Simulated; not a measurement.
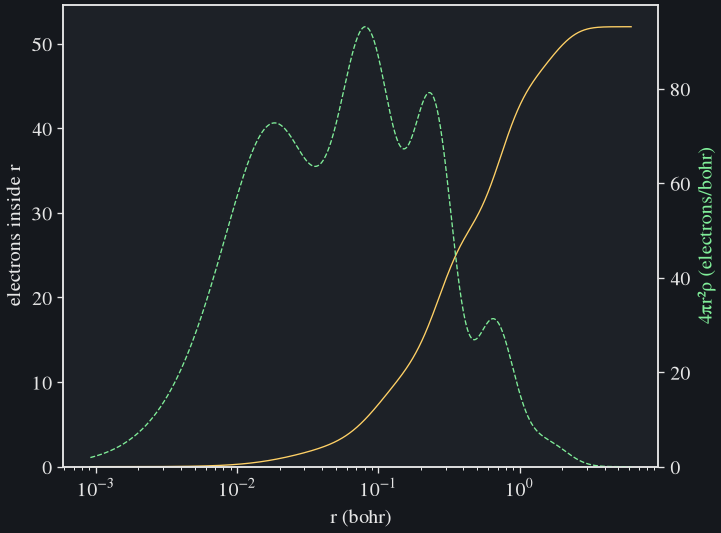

The number of electrons inside radius r (solid) and the radial density 4πr²ρ (dashed). The count levels off at 52 electrons. Half of them lie within 0.379 bohr, 90 % within 1.42 bohr and 99 % within 2.73 bohr. The radial density has minima at 0.0357, 0.152 and 0.477 bohr, where the count stands at 2.0, 11.2 and 29.0; these part the shells that the density resolves.

# Cs³⁺: atomic calculation

Cs³⁺ (Z = 55, 52 electrons) in the configuration [Kr] 4d10 5s2 5p4 (5p1/2: 1, 5p3/2: 3). Computed at this level: Dirac Kohn-Sham, relativistic LDA (MacDonald-Vosko exchange, VWN5 correlation), spin-unpolarised, spherical densities, finite nucleus (the in-house radial solver).

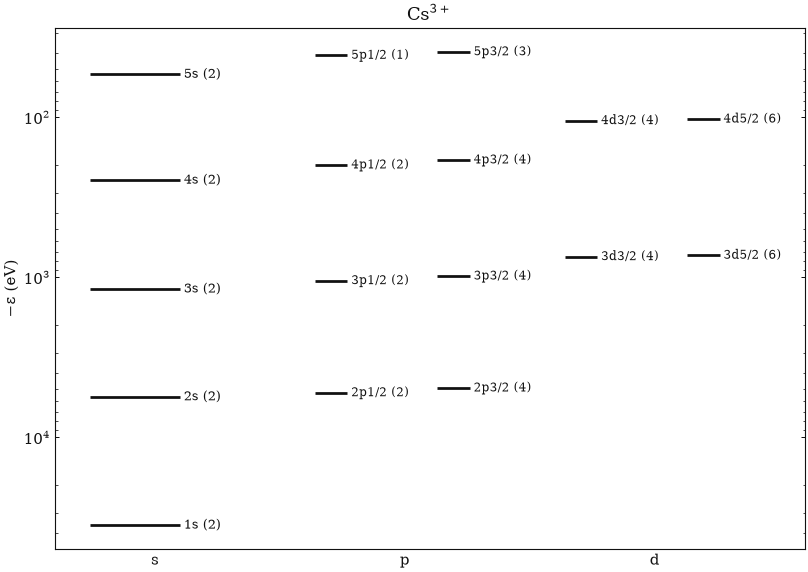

All occupied levels, on a logarithmic scale of binding energy, are drawn by angular momentum (occupations in brackets, the lower j at the left of each column). The highest occupied level is 5p3/2 at −39.2 eV. The highest 5 occupied levels, from the top down, are 5p3/2 (−39.2 eV), 5p1/2 (−41.2 eV), 5s (−54.3 eV), 4d5/2 (−103.1 eV), 4d3/2 (−105.4 eV). Spin-orbit splittings: 5p 2.03 eV, 4d 2.31 eV, 4p 13.8 eV, 3d 14.3 eV.

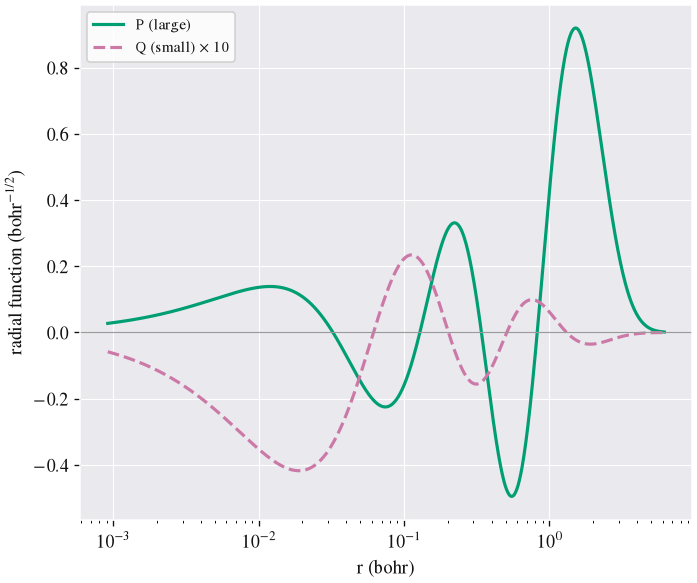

The large and small radial components of the 5s1/2 spinor. The spinor has κ = −1: the large component has l = 0 and 4 radial nodes (r = 0.0324, 0.128, 0.341 and 0.824 bohr), the small one has l = 1. The small component carries 0.017 % of the norm; ⟨r⟩ = 1.67 bohr and the eigenvalue is −54.3 eV.

These pictures come from the run below.

Input file:
```
Z 55
configuration [Kr] 4d10 5s2 5p1 5p3
relativity Dirac
functional lda_x_rel,vwn5
spin unpolarised
j_filling energy
nucleus finite rms 4.8041 fm
c 137.035999084
```

Energies in input and log are in hartree, lengths in bohr (the nuclear radius in fm).

The program's output:
```
1s1/2   1   2.0000       -1307.69839870
2s1/2   1   2.0000        -206.28480734
2p1/2   1   2.0000        -194.39992954
2p3/2   1   4.0000        -181.58261716
3s1/2   1   2.0000         -43.77343282
3p1/2   1   2.0000         -38.76066665
3p3/2   1   4.0000         -36.30323917
3d3/2   1   4.0000         -27.41603782
3d5/2   1   6.0000         -26.89154814
4s1/2   1   2.0000          -9.14166492
4p1/2   1   2.0000          -7.33525928
4p3/2   1   4.0000          -6.82829971
4d3/2   1   4.0000          -3.87286580
4d5/2   1   6.0000          -3.78814354
5s1/2   1   2.0000          -1.99386364
5p1/2   1   1.0000          -1.51463798
5p3/2   1   3.0000          -1.44015757
Etot -7770.062792311265
Ekin 8249.118985016903
Encl -18833.148849403795
Eh 2987.7771351812557
Exc -173.8100631056284
err 7.823039359287573e-10
it 14
```

Summary:

| quantity | value |
| --- | --- |
| outcome | converged |
| total energy | −7770.0628 hartree |
| kinetic energy | 8249.1190 hartree |
| electron–nucleus energy | −18833.1488 hartree |
| Hartree energy | 2987.7771 hartree |
| exchange–correlation energy | −173.810063 hartree |
| radius at density 0.001 e/bohr³ | 3.61 bohr |
| SCF iterations | 14 |
| hardware | 1 CPU thread, shared host |

Cost: the run behind this took 0.16 s of wall time on one thread (processor not recorded).
